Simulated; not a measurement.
# CsMgF3: a test of stability by relaxation, part 2 of 4

Aim: for CsMgF3, relax the cell and break the symmetry and see whether a relaxation comes back.

DFT PBEsol, scalar-relativistic, plane waves, PAW.

### 3 Relaxing cell and atoms

File input.yaml:

```yaml
crystal:
  lattice:
    - [4.252307, 0.0, 0.0]
    - [0.0, 4.252307, 0.0]
    - [0.0, 0.0, 4.252307]
  atoms:
    - { symbol: Cs, position: [0.0, 0.0, 0.0] }
    - { symbol: Mg, position: [0.5, 0.5, 0.5] }
    - { symbol: F, position: [0.0, 0.5, 0.5] }
    - { symbol: F, position: [0.5, 0.0, 0.5] }
    - { symbol: F, position: [0.5, 0.5, 0.0] }
basis:
  ecutwfc: 420
kpoints:
  mp_grid: { grid: [6, 6, 6] }
hamiltonian:
  xc: pbesol
scf:
  occupations: { method: gaussian, width: 0.02 }
output:
  forces: true
  stress: true
  eigenvalues: true
relax:
  adjacent_minimum: "off"
  f_tol: 0.005
  max_steps: 80
  cell: { stress_tol: 0.05 }
```

The run is started by

```console
$ dft run input.yaml --threads 1 --pin off --max-ram 2560MiB --backend cpu --events-out ev --progress --plain --runs-dir out
```

Log:

```text
Warning: RAYON_NUM_THREADS=1 ignored (pool sized by the plan → 1); use --threads N
Engine: dft, aarch64-unknown-linux-gnu
Pseudopotentials: kind: paw
Pseudopotential: Cs, paw, valence charge 9, recommended cutoff 420 eV (normal), Cs.paw
Pseudopotential: Mg, paw, valence charge 10, recommended cutoff 420 eV (normal), Mg.paw
Pseudopotential: F, paw, valence charge 7, recommended cutoff 420 eV (normal), F.paw
Functional definition: PBEsol
  exchange = pbesol_x
  correlation = pbesol_c
Crystal: 5 atoms, lattice volume = 76.891 Å³
Basis set: ecut = 420 eV, 1503 PW (Γ), exchange–correlation on 60×60×60 points (8 copies of the dense FFT grid, shifted against one another)
Bands: 25, of which v1, the nominal top of the filled ones, is band 20 counted from 1 (19 counted from 0)
Symmetry: 48 space group operations
Space group: Pm-3m (ITA 221), of the structure as read, at distance tolerance 4.3e-5 Å
k-points: 20 of 216
Non-local potential: Cs, projectors of the file, l = 0: 3, l = 1: 2, l = 2: 2, l = 3: 2
Non-local potential: Mg, projectors of the file, l = 0: 3, l = 1: 2, l = 2: 1
Non-local potential: F, projectors of the file, l = 0: 2, l = 1: 2, l = 2: 1
PAW form: soft (Blöchl's): semilocal exchange-correlation on the pseudo side does not see the compensation charge
PAW frozen core: Cs, regenerated for the run's functional, and the local potential with it (the file was generated under x = pbe(κ = 0.804, μ = 0.2195149727645171), c = pbe(β = 0.06672455060314922))
PAW frozen core: Mg, regenerated for the run's functional, and the local potential with it (the file was generated under x = pbe(κ = 0.804, μ = 0.2195149727645171), c = pbe(β = 0.06672455060314922))
PAW frozen core: F, regenerated for the run's functional, and the local potential with it (the file was generated under x = pbe(κ = 0.804, μ = 0.2195149727645171), c = pbe(β = 0.06672455060314922))
PAW one-centre angular grid: Cs, 194 points (default); XC on 64 Gauss nodes
PAW one-centre angular grid: Mg, 110 points (default); XC on 64 Gauss nodes
PAW one-centre angular grid: F, 110 points (default); XC on 64 Gauss nodes
Initial density: superposition of atomic densities (neutral atoms: chi_scale 0, normalization atom), corrected by the library's trained network
Initial wavefunctions: pseudopotential atomic-orbital guess
Functional: x = pbesol(κ = 0.804, μ = 0.12345679012345678), c = pbesol(β = 0.046)
SCF iter   1: F=—  HF=-9906.796867 eV  |F-HF|=—  |Δ(HF+E_count)|=         —  Δρ=1.29e-2  dr2=8.16e-2  ethr=1.77e-3  ⟨swp⟩=6.7  Hψ=2484  notcnv=0
preconditioner: auto → Resta (q_TF=auto, 2.447 Å⁻¹)  ε∞=3.2  [insulator: Δε(μ)=6.394 eV  Ē_g=16.261 eV  σ=0.020 eV  W_gap=1.00  n_scr=18 (ndim 8)  ℏωp=24.0 eV  f_vac=0.011  D(μ)=0.00/eV (n_scr^D=0)  ε∞_Penn≈3.2]
SCF iter   2: F=—  HF=-9906.773406 eV  |F-HF|=—  |Δ(HF+E_count)|=   2.35e-2  Δρ=2.59e-3  dr2=1.88e-3  ethr=2.04e-4  ⟨swp⟩=2.1  Hψ=1052  notcnv=0  defer=18
SCF iter   3: F=—  HF=-9906.773087 eV  |F-HF|=—  |Δ(HF+E_count)|=   3.19e-4  Δρ=7.83e-4  dr2=3.45e-4  ethr=4.71e-6  ⟨swp⟩=2.0  Hψ=874  notcnv=0  defer=20
SCF iter   4: F=—  HF=-9906.773196 eV  |F-HF|=—  |Δ(HF+E_count)|=   1.08e-4  Δρ=1.62e-4  dr2=1.37e-5  ethr=8.63e-7  ⟨swp⟩=2.0  Hψ=872  notcnv=0  defer=20
SCF iter   5: F=—  HF=-9906.773222 eV  |F-HF|=—  |Δ(HF+E_count)|=   2.69e-5  Δρ=2.68e-5  dr2=5.75e-7  ethr=3.43e-8  ⟨swp⟩=2.0  Hψ=792  notcnv=0  defer=20
SCF iter   6: F=-9906.773223 eV  HF=-9906.773223 eV  |F-HF|=1.73e-8  |Δ(HF+E_count)|=   7.13e-7  Δρ=8.18e-6  dr2=2.29e-8  ethr=2.50e-10  ⟨swp⟩=8.8  Hψ=2312  notcnv=0
SCF 1 converged in 6 iterations: F = -9906.773223 eV  dr2 = 2.29e-8
relax step   1: F+E_penalty+E_count = -9906.77322316 eV  Δ(F+E_penalty+E_count) = +0.000e0 eV  max|allowed force component| = 2.829e-29 eV/Å  Δτ_max = 0.0000 Å  P = -3.173 GPa  Ω = 76.891 Å³  (6 SCF iters, dr2 threshold 1.00e-7 eV, accepted)
Crystal: 5 atoms, lattice volume = 74.377 Å³
Basis set: ecut = 420 eV, 1419 PW (Γ), exchange–correlation on 60×60×60 points (8 copies of the dense FFT grid, shifted against one another)
Initial density: handed on by an earlier stage of this run
Initial wavefunctions: those handed on with the density
iter 1 solved again at ethr=1.09e-5 eV; its pass at ethr=3.10e-3 eV (dr2=4.35e-3 eV) is discarded
SCF iter   1: F=—  HF=-9906.816468 eV  |F-HF|=—  |Δ(HF+E_count)|=         —  Δρ=2.22e-3  dr2=4.31e-3  ethr=1.09e-5  ⟨swp⟩=2.0  Hψ=2881  notcnv=0
preconditioner: auto → Resta (q_TF=auto, 2.460 Å⁻¹)  ε∞=3.2  [insulator: Δε(μ)=6.706 eV  Ē_g=16.547 eV  σ=0.020 eV  W_gap=1.00  n_scr=18 (ndim 8)  ℏωp=24.4 eV  f_vac=0.001  D(μ)=0.00/eV (n_scr^D=0)  ε∞_Penn≈3.2]
SCF iter   2: F=—  HF=-9906.814981 eV  |F-HF|=—  |Δ(HF+E_count)|=   1.49e-3  Δρ=1.32e-3  dr2=8.19e-4  ethr=1.08e-5  ⟨swp⟩=2.0  Hψ=771  notcnv=0
SCF iter   3: F=—  HF=-9906.814712 eV  |F-HF|=—  |Δ(HF+E_count)|=   2.69e-4  Δρ=4.79e-4  dr2=2.02e-4  ethr=2.05e-6  ⟨swp⟩=2.2  Hψ=892  notcnv=0
SCF iter   4: F=—  HF=-9906.814681 eV  |F-HF|=—  |Δ(HF+E_count)|=   3.03e-5  Δρ=1.03e-4  dr2=6.37e-6  ethr=5.06e-7  ⟨swp⟩=2.5  Hψ=835  notcnv=0
SCF iter   5: F=-9906.814682 eV  HF=-9906.814682 eV  |F-HF|=1.39e-7  |Δ(HF+E_count)|=   8.01e-7  Δρ=2.60e-5  dr2=2.99e-7  ethr=1.25e-9  ⟨swp⟩=4.2  Hψ=2428  notcnv=0
SCF 2 converged in 5 iterations: F = -9906.814682 eV  dr2 = 2.99e-7
relax step   2: F+E_penalty+E_count = -9906.81468218 eV  Δ(F+E_penalty+E_count) = -4.146e-2 eV  max|allowed force component| = 1.137e-29 eV/Å  Δτ_max = 0.0000 Å  P = -1.019 GPa  Ω = 74.377 Å³  energy of the carried Pulay correction = +8.134e-3 eV  (5 SCF iters, dr2 threshold 5.00e-7 eV, accepted)
Crystal: 5 atoms, lattice volume = 73.244 Å³
Basis set: ecut = 420 eV, 1365 PW (Γ), exchange–correlation on 60×60×60 points (8 copies of the dense FFT grid, shifted against one another)
iter 1 solved again at ethr=2.32e-6 eV; its pass at ethr=3.10e-3 eV (dr2=9.30e-4 eV) is discarded
SCF iter   1: F=—  HF=-9906.822152 eV  |F-HF|=—  |Δ(HF+E_count)|=         —  Δρ=9.88e-4  dr2=8.67e-4  ethr=2.32e-6  ⟨swp⟩=2.0  Hψ=2709  notcnv=0
preconditioner: auto → Resta (q_TF=auto, 2.467 Å⁻¹)  ε∞=3.2  [insulator: Δε(μ)=6.837 eV  Ē_g=16.660 eV  σ=0.020 eV  W_gap=1.00  n_scr=18 (ndim 8)  ℏωp=24.5 eV  f_vac=0.001  D(μ)=0.00/eV (n_scr^D=0)  ε∞_Penn≈3.2]
SCF iter   2: F=—  HF=-9906.821853 eV  |F-HF|=—  |Δ(HF+E_count)|=   3.00e-4  Δρ=5.97e-4  dr2=1.77e-4  ethr=2.17e-6  ⟨swp⟩=2.0  Hψ=710  notcnv=0
SCF iter   3: F=—  HF=-9906.821849 eV  |F-HF|=—  |Δ(HF+E_count)|=   4.09e-6  Δρ=2.12e-4  dr2=3.98e-5  ethr=4.42e-7  ⟨swp⟩=3.0  Hψ=1065  notcnv=0
SCF iter   4: F=—  HF=-9906.821836 eV  |F-HF|=—  |Δ(HF+E_count)|=   1.23e-5  Δρ=4.51e-5  dr2=1.35e-6  ethr=9.94e-8  ⟨swp⟩=2.1  Hψ=700  notcnv=0
SCF iter   5: F=-9906.821837 eV  HF=-9906.821836 eV  |F-HF|=2.82e-8  |Δ(HF+E_count)|=   1.76e-7  Δρ=1.41e-5  dr2=9.34e-8  ethr=1.25e-9  ⟨swp⟩=6.0  Hψ=2176  notcnv=0
SCF 3 converged in 5 iterations: F = -9906.821837 eV  dr2 = 9.34e-8
relax step   3: F+E_penalty+E_count = -9906.82183651 eV  Δ(F+E_penalty+E_count) = -7.154e-3 eV  max|allowed force component| = 5.391e-30 eV/Å  Δτ_max = 0.0000 Å  P = +0.072 GPa  Ω = 73.244 Å³  energy of the carried Pulay correction = +1.189e-2 eV  (5 SCF iters, dr2 threshold 5.00e-7 eV, accepted)
Crystal: 5 atoms, lattice volume = 73.318 Å³
iter 1 solved again at ethr=6.27e-9 eV; its pass at ethr=3.10e-3 eV (dr2=2.51e-6 eV) is discarded
SCF iter   1: F=—  HF=-9906.821552 eV  |F-HF|=—  |Δ(HF+E_count)|=         —  Δρ=6.49e-5  dr2=2.99e-6  ethr=6.27e-9  ⟨swp⟩=2.9  Hψ=2601  notcnv=0
preconditioner: auto → Resta (q_TF=auto, 2.466 Å⁻¹)  ε∞=3.2  [insulator: Δε(μ)=6.854 eV  Ē_g=16.668 eV  σ=0.020 eV  W_gap=1.00  n_scr=18 (ndim 8)  ℏωp=24.5 eV  f_vac=0.001  D(μ)=0.00/eV (n_scr^D=0)  ε∞_Penn≈3.2]
SCF iter   2: F=—  HF=-9906.821607 eV  |F-HF|=—  |Δ(HF+E_count)|=   5.46e-5  Δρ=3.76e-5  dr2=7.75e-7  ethr=6.27e-9  ⟨swp⟩=2.0  Hψ=900  notcnv=0
SCF iter   3: F=—  HF=-9906.821606 eV  |F-HF|=—  |Δ(HF+E_count)|=   3.65e-7  Δρ=1.04e-5  dr2=5.88e-8  ethr=1.94e-9  ⟨swp⟩=2.0  Hψ=763  notcnv=0
SCF iter   4: F=-9906.821606 eV  HF=-9906.821606 eV  |F-HF|=4.49e-10  |Δ(HF+E_count)|=   2.42e-8  Δρ=3.71e-6  dr2=4.92e-9  ethr=3.25e-11  ⟨swp⟩=4.8  Hψ=1788  notcnv=0
SCF 4 converged in 4 iterations: F = -9906.821606 eV  dr2 = 4.92e-9
relax step   4: F+E_penalty+E_count = -9906.82160647 eV  Δ(F+E_penalty+E_count) = +2.300e-4 eV  max|allowed force component| = 1.436e-28 eV/Å  Δτ_max = 0.0000 Å  P = -0.001 GPa  Ω = 73.318 Å³  energy of the carried Pulay correction = +1.164e-2 eV  (4 SCF iters, dr2 threshold 1.30e-8 eV, accepted)
Initial wavefunctions: pseudopotential atomic-orbital guess (no wavefunctions were taken with the density)
iter 1 solved again at ethr=1.35e-7 eV; its pass at ethr=3.10e-3 eV (dr2=5.40e-5 eV) is discarded
SCF iter   1: F=—  HF=-9906.812578 eV  |F-HF|=—  |Δ(HF+E_count)|=         —  Δρ=4.35e-4  dr2=2.05e-5  ethr=1.35e-7  ⟨swp⟩=3.0  Hψ=3743  notcnv=0
preconditioner: auto → Resta (q_TF=auto, 2.466 Å⁻¹)  ε∞=3.2  [insulator: Δε(μ)=6.852 eV  Ē_g=16.667 eV  σ=0.020 eV  W_gap=1.00  n_scr=18 (ndim 8)  ℏωp=24.5 eV  f_vac=0.001  D(μ)=0.00/eV (n_scr^D=0)  ε∞_Penn≈3.2]
SCF iter   2: F=—  HF=-9906.812630 eV  |F-HF|=—  |Δ(HF+E_count)|=   5.15e-5  Δρ=1.85e-4  dr2=5.82e-6  ethr=5.13e-8  ⟨swp⟩=2.0  Hψ=880  notcnv=0
SCF iter   3: F=—  HF=-9906.812629 eV  |F-HF|=—  |Δ(HF+E_count)|=   1.16e-6  Δρ=8.81e-5  dr2=7.32e-7  ethr=1.45e-8  ⟨swp⟩=2.1  Hψ=633  notcnv=0
SCF iter   4: F=—  HF=-9906.812631 eV  |F-HF|=—  |Δ(HF+E_count)|=   2.04e-6  Δρ=3.16e-6  dr2=3.19e-9  ethr=1.83e-9  ⟨swp⟩=2.0  Hψ=707  notcnv=0
SCF iter   5: F=—  HF=-9906.812631 eV  |F-HF|=—  |Δ(HF+E_count)|=  7.08e-10  Δρ=6.13e-7  dr2=1.02e-10  ethr=7.98e-12  ⟨swp⟩=2.0  Hψ=900  notcnv=0
SCF iter   6: F=-9906.812631 eV  HF=-9906.812631 eV  |F-HF|=1.27e-11  |Δ(HF+E_count)|=  1.64e-10  Δρ=1.33e-7  dr2=7.08e-12  ethr=1.00e-12  ⟨swp⟩=4.0  Hψ=1700  notcnv=0
SCF 5 converged in 6 iterations: F = -9906.812631 eV  dr2 = 7.08e-12
relax step   5: F+E_penalty+E_count = -9906.81263077 eV  Δ(F+E_penalty+E_count) = +8.976e-3 eV  max|allowed force component| = 6.847e-29 eV/Å  Δτ_max = 0.0000 Å  P = -0.272 GPa  Ω = 73.318 Å³  stress off target by 2.72e-1 GPa  SCF on the basis re-selected at this cell (its energy is not comparable with the rows above)  (6 SCF iters)
basis re-selected at this cell: Δ(F+E_penalty+E_count) = +8.976e-3 eV, ΔP = -0.271 GPa vs the last step (what re-selecting the basis moved, of the pressure what is left beyond the Pulay correction that the steps carried, after the strain that the cell walked since its last selection, with what the two solves' SCF thresholds leave and, on support functions, any second-order correction that the steps lacked; it is no measure of the basis error at this ecutwfc). This SCF's stress stands 2.72e-1 GPa from its target on what of the cell is left free (relax.cell.stress_tol is 5.00e-2 GPa) and its largest allowed force component is 6.85e-29 eV/Å (relax.f_tol is 5.00e-3 eV/Å): not within both, so this SCF does not close the relaxation
Crystal: 5 atoms, lattice volume = 73.045 Å³
iter 1 solved again at ethr=1.11e-7 eV; its pass at ethr=3.10e-3 eV (dr2=4.43e-5 eV) is discarded
SCF iter   1: F=—  HF=-9906.813744 eV  |F-HF|=—  |Δ(HF+E_count)|=         —  Δρ=2.47e-4  dr2=5.27e-5  ethr=1.11e-7  ⟨swp⟩=2.6  Hψ=2592  notcnv=0
preconditioner: auto → Resta (q_TF=auto, 2.468 Å⁻¹)  ε∞=3.2  [insulator: Δε(μ)=6.873 eV  Ē_g=16.688 eV  σ=0.020 eV  W_gap=1.00  n_scr=18 (ndim 8)  ℏωp=24.6 eV  f_vac=0.001  D(μ)=0.00/eV (n_scr^D=0)  ε∞_Penn≈3.2]
SCF iter   2: F=—  HF=-9906.813774 eV  |F-HF|=—  |Δ(HF+E_count)|=   2.99e-5  Δρ=1.55e-4  dr2=1.02e-5  ethr=1.11e-7  ⟨swp⟩=2.0  Hψ=900  notcnv=0
SCF iter   3: F=—  HF=-9906.813770 eV  |F-HF|=—  |Δ(HF+E_count)|=   3.22e-6  Δρ=5.66e-5  dr2=2.73e-6  ethr=2.56e-8  ⟨swp⟩=2.0  Hψ=879  notcnv=0
SCF iter   4: F=-9906.813770 eV  HF=-9906.813770 eV  |F-HF|=6.94e-9  |Δ(HF+E_count)|=   9.20e-7  Δρ=1.08e-5  dr2=8.01e-8  ethr=4.62e-10  ⟨swp⟩=3.0  Hψ=2056  notcnv=0
SCF 6 converged in 4 iterations: F = -9906.813770 eV  dr2 = 8.01e-8
relax step   6: F+E_penalty+E_count = -9906.81376957 eV  Δ(F+E_penalty+E_count) = -1.139e-3 eV  max|allowed force component| = 7.231e-30 eV/Å  Δτ_max = 0.0000 Å  P = +0.001 GPa  Ω = 73.045 Å³  energy of the carried Pulay correction = +9.072e-4 eV  (4 SCF iters, dr2 threshold 1.85e-7 eV, accepted)
iter 1 solved again at ethr=1.60e-7 eV; its pass at ethr=3.10e-3 eV (dr2=6.39e-5 eV) is discarded
SCF iter   1: F=—  HF=-9906.813174 eV  |F-HF|=—  |Δ(HF+E_count)|=         —  Δρ=3.52e-5  dr2=3.07e-7  ethr=1.60e-7  ⟨swp⟩=3.0  Hψ=3721  notcnv=0
preconditioner: auto → Resta (q_TF=auto, 2.468 Å⁻¹)  ε∞=3.2  [insulator: Δε(μ)=6.878 eV  Ē_g=16.691 eV  σ=0.020 eV  W_gap=1.00  n_scr=18 (ndim 8)  ℏωp=24.6 eV  f_vac=0.001  D(μ)=0.00/eV (n_scr^D=0)  ε∞_Penn≈3.2]
SCF iter   2: F=—  HF=-9906.813223 eV  |F-HF|=—  |Δ(HF+E_count)|=   4.86e-5  Δρ=1.98e-5  dr2=1.55e-7  ethr=7.68e-10  ⟨swp⟩=2.2  Hψ=911  notcnv=0
SCF iter   3: F=—  HF=-9906.813223 eV  |F-HF|=—  |Δ(HF+E_count)|=   2.21e-8  Δρ=1.04e-5  dr2=2.72e-8  ethr=3.87e-10  ⟨swp⟩=2.3  Hψ=738  notcnv=0
SCF iter   4: F=—  HF=-9906.813223 eV  |F-HF|=—  |Δ(HF+E_count)|=   1.13e-8  Δρ=2.20e-6  dr2=2.01e-9  ethr=6.80e-11  ⟨swp⟩=2.1  Hψ=793  notcnv=0
SCF iter   5: F=—  HF=-9906.813223 eV  |F-HF|=—  |Δ(HF+E_count)|=  8.73e-10  Δρ=1.70e-6  dr2=1.31e-9  ethr=5.02e-12  ⟨swp⟩=2.4  Hψ=823  notcnv=0
SCF iter   6: F=—  HF=-9906.813223 eV  |F-HF|=—  |Δ(HF+E_count)|=  4.11e-10  Δρ=5.14e-7  dr2=1.37e-10  ethr=3.27e-12  ⟨swp⟩=2.0  Hψ=800  notcnv=0
SCF iter   7: F=-9906.813223 eV  HF=-9906.813223 eV  |F-HF|=5.46e-12  |Δ(HF+E_count)|=  2.00e-11  Δρ=1.56e-7  dr2=1.08e-11  ethr=1.00e-12  ⟨swp⟩=4.0  Hψ=1700  notcnv=0
SCF 7 converged in 7 iterations: F = -9906.813223 eV  dr2 = 1.08e-11
relax step   7: F+E_penalty+E_count = -9906.81322265 eV  Δ(F+E_penalty+E_count) = +5.469e-4 eV  max|allowed force component| = 7.836e-30 eV/Å  Δτ_max = 0.0000 Å  P = -0.013 GPa  Ω = 73.045 Å³  stress off target by 1.28e-2 GPa  SCF on the basis re-selected at this cell (its energy is not comparable with the rows above)  (7 SCF iters)
basis re-selected at this cell: Δ(F+E_penalty+E_count) = +5.469e-4 eV, ΔP = -0.014 GPa vs the last step (what re-selecting the basis moved, of the pressure what is left beyond the Pulay correction that the steps carried, after the strain that the cell walked since its last selection, with what the two solves' SCF thresholds leave and, on support functions, any second-order correction that the steps lacked; it is no measure of the basis error at this ecutwfc). This SCF's stress stands 1.28e-2 GPa from its target on what of the cell is left free (relax.cell.stress_tol is 5.00e-2 GPa) and its largest allowed force component is 7.84e-30 eV/Å (relax.f_tol is 5.00e-3 eV/Å): within both
SCF converged after 7 iterations
Free energy (F): -9906.813223 eV
Harris-Foulkes:  -9906.813223 eV  (|F-HF|=5.46e-12)
Internal energy: -9906.813223 eV  (E = F + TS)
E sigma→0 (E₀):  -9906.813223 eV
Fermi energy:    7.299520 eV
--- Per-component energies (eV) ---
  E_band       = -414.221471
  E_kinetic    = 842.319064
  E_local      = -3545.324173  (includes V_loc(G=0)·N_el)
  E_nonlocal   = 348.145972
  E_hartree    = 1329.843243
  E_xc         = -440.905451
  E_vxc        = -472.423827  (∫ρ·V_xc dr)
  E_paw        = -5846.089000  (= ΣΔE_a)
  E_vpaw       = -246.631156  (= ΣTr[D̂ρ^β])
  E_aug_tail   = 0.006143  (compensation charges beyond the density's cutoff)
  E_ewald      = -2595.139370
  E_core_change = 0.330350  (= ΣΔE_core)
  E_smearing   = -0.000000  (= −TS)
  E_closure    = 0.000000  (closes the sum)
  Σ components = -9906.813223   (vs F -9906.813223, Δ=0.00e0)
--- Forces (eV/Å), atoms counted from 1 ---
  atom   1  Cs     0.00000000     0.00000000     0.00000000
  atom   2  Mg     0.00000000     0.00000000    -0.00000000
  atom   3  F      0.00000000    -0.00000000     0.00000000
  atom   4  F     -0.00000000    -0.00000000     0.00000000
  atom   5  F      0.00000000    -0.00000000    -0.00000000
  max |Σ_I F_I| component: 1.22e-29 eV/Å
--- Stress (GPa, compression-positive) ---
       -0.012784       0.000000      -0.000000
       -0.000000      -0.012784       0.000000
       -0.000000       0.000000      -0.012784
  P = ⅓ Tr σ = -0.0128 GPa (-0.128 kbar)
--- Band table (eV; the first three rows and the last of 20) ---
  k-point 0: bands = ["-67.4814", "-34.4284", "-34.4284", "-34.4284", "-16.2266", "-15.5430", "-15.5430", "-12.6886", "-0.4137", "-0.4137", "-0.4137", "2.0839", "2.0839", "2.0839", "3.0382", "3.0382", "3.0382", "3.8603", "3.8603", "3.8603", "10.7387", "12.3429", "12.3429", "15.2310", "15.2310"]
  k-point 1: bands = ["-67.4814", "-34.4292", "-34.4284", "-34.4284", "-16.1730", "-15.5714", "-15.5416", "-12.7163", "-0.3439", "-0.3045", "-0.3045", "1.9986", "2.0092", "2.0092", "2.9740", "2.9999", "2.9999", "3.5308", "3.7661", "3.7661", "11.2414", "12.6079", "12.8574", "15.3503", "15.3503"]
  k-point 2: bands = ["-67.4814", "-34.4308", "-34.4283", "-34.4283", "-16.0359", "-15.6581", "-15.5385", "-12.7716", "-0.1796", "-0.0329", "-0.0329", "1.7491", "1.7491", "1.8493", "2.8531", "2.9092", "3.0177", "3.0177", "3.5498", "3.5498", "12.3447", "13.1872", "13.8805", "15.5651", "15.5651"]
  k-point 19: bands = ["-67.4814", "-34.4314", "-34.4314", "-34.4314", "-15.6739", "-15.6739", "-15.6739", "-12.7576", "-1.1014", "-1.1014", "-1.1014", "0.0838", "2.6168", "2.6168", "3.5826", "3.5826", "3.5826", "3.7312", "3.7312", "3.7312", "12.7191", "12.7191", "12.7191", "16.3979", "18.2738"]
--- Relaxed structure (5 steps of the walk, 5 accepted, 2 SCFs on fresh bases) ---
  F+E_penalty+E_count = -9906.81322265 eV   max|allowed force component| = 7.836e-30 eV/Å   (the final SCF, on the basis selected at the relaxed cell)
  cell:  # Å, volume = 73.0446 Å³
    - [4.18018980156375, 1.2197556314452493e-33, 3.3703774026776627e-34]
    - [1.2197556314452493e-33, 4.18018980156375, 1.2839532962581572e-34]
    - [3.3703774026776627e-34, 1.2839532962581572e-34, 4.18018980156375]
  atoms:
    - { symbol: Cs, position: [-4.057355787964941e-36, 6.60499779462374e-37, -4.835801956477672e-37] }
    - { symbol: Mg, position: [0.5, 0.5, 0.5] }
    - { symbol: F, position: [1.132285336175618e-36, 0.5, 0.5] }
    - { symbol: F, position: [0.5, -1.108696058301805e-36, 0.5] }
    - { symbol: F, position: [0.5, 0.5, 2.2409813943420956e-37] }
```

Run time: 17 s. Hardware: 1 thread of Arm Neoverse V1, shared host; peak memory 0.35 GiB.

Relaxation path:

```
step  E - E(step 1) (eV/cell)  largest force component (eV/Å)  pressure (GPa)  volume (Å³)
   1                   0.0000                          0.0000           -3.17        76.89
   2                  -0.0415                          0.0000           -1.02        74.38
   3                  -0.0486                          0.0000            0.07        73.24
   4                  -0.0484                          0.0000            0.00        73.32
   5                  -0.0394                          0.0000           -0.27        73.32
   6                  -0.0405                          0.0000            0.00        73.04
   7                  -0.0400                          0.0000           -0.01        73.04
```

Step 1 is the start. Steps 5, 7 each repeat the geometry before them on a plane-wave basis chosen anew, so the energy can jump there without any move.

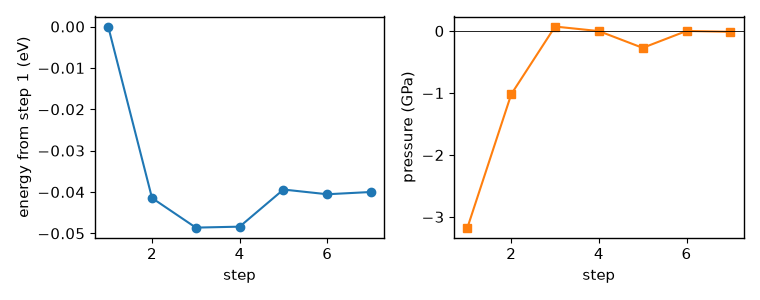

Energy and pressure along the relaxation.

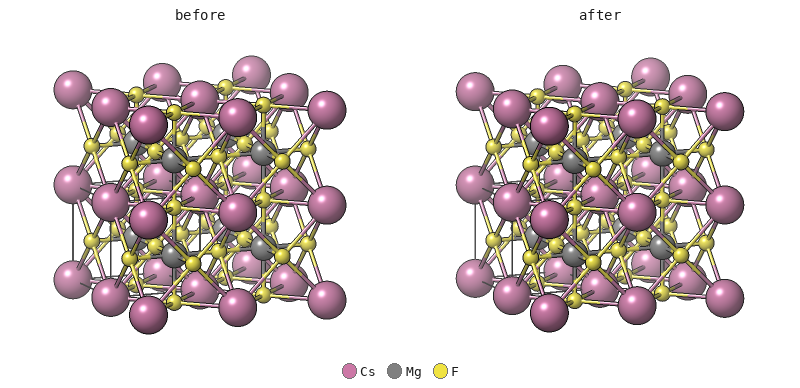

The structure before (left) and after (right) the relaxation, drawn at the same scale. The change is too small to see at this scale.

|  | before | after | change |
| --- | --- | --- | --- |
| a (Å) | 4.252 | 4.180 | -1.7 % |
| b (Å) | 4.252 | 4.180 | -1.7 % |
| c (Å) | 4.252 | 4.180 | -1.7 % |
| volume (Å³/atom) | 15.38 | 14.61 | -5.0 % |
| shortest distance (Å) | 2.126 | 2.090 | -1.7 % |
| space group (0.01 Å) | Pm-3m | Pm-3m | same |

The run keeps the 48 symmetry operations of the start, so it could not have lowered the symmetry.

### 4 A run with other settings

File input.yaml:

```yaml
crystal:
  lattice:
    - [4.1801898016, 0.0, 0.0]
    - [0.0, 4.1801898016, 0.0]
    - [0.0, 0.0, 4.1801898016]
  atoms:
    - { symbol: CSx, position: [0.0, 0.0, 0.0] }
    - { symbol: Mg, position: [0.5, 0.5, 0.5] }
    - { symbol: F, position: [0.0, 0.5, 0.5] }
    - { symbol: F, position: [0.5, 0.0, 0.5] }
    - { symbol: F, position: [0.5, 0.5, 0.0] }
basis:
  ecutwfc: 420
kpoints:
  mp_grid: { grid: [6, 6, 6] }
hamiltonian:
  xc: pbesol
scf:
  occupations: { method: gaussian, width: 0.02 }
  max_iter: 60
output:
  forces: true
  eigenvalues: true
  stress: true
```

The run is started by

```console
$ dft run input.yaml --threads 1 --pin off --max-ram 2560MiB --backend cpu --events-out ev --progress --plain --runs-dir out
```

Log:

```text
Error: YAML parse error: error: line 7 column 17: `CSx` is not an element symbol (H … Og, case-exact)
 --> <input>:7:17
  |
5 |     - [0.0, 0.0, 4.1801898016]
6 |   atoms:
7 |     - { symbol: CSx, position: [0.0, 0.0, 0.0] }
  |                 ^ `CSx` is not an element symbol (H … Og, case-exact)
8 |     - { symbol: Mg, position: [0.5, 0.5, 0.5] }
9 |     - { symbol: F, position: [0.0, 0.5, 0.5] }
  |
```

Run time: 0.02 s. Hardware: 1 thread of Arm Neoverse V1, shared host; peak memory 0.02 GiB.

(Part 2 of 4 ends here.)
